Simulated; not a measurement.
# NaPt₃O₄: crystal structure

NaPt₃O₄, cubic, space group Pm3̄n (No. 223); a = 5.702 Å. Cell and atoms were relaxed with r²SCAN.

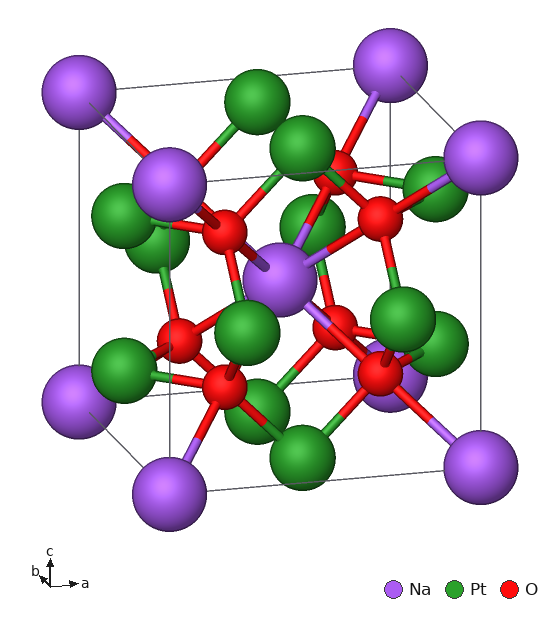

The picture shows more atoms than one cell owns: a corner is shared by eight cells, an edge by four and a face by two. That gives:

| element | place | drawn | share of each | atoms |
| --- | --- | --- | --- | --- |
| Na | at a corner | 8 | 1/8 | 1 |
| Na | inside | 1 | 1 | 1 |
| Pt | on a face | 12 | 1/2 | 6 |
| O | inside | 8 | 1 | 8 |

So the cell holds 2 Na, 6 Pt and 8 O, which is two formula units of NaPt₃O₄.

Its volume is 185.37 Å³ and the atoms in it weigh 1344.48 u, so the density is 1344.48 × 1.6605 / 185.37 = 12.04 g/cm³.

The run says nothing on whether this crystal structure is the stable one.

The run (cell relaxation, r2SCAN, NaPt3O4, 16 atoms, k-mesh 7×7×7, cutoff 500 eV) took 22 s on 4 threads of Intel Xeon Platinum 8488C (Sapphire Rapids), shared host.
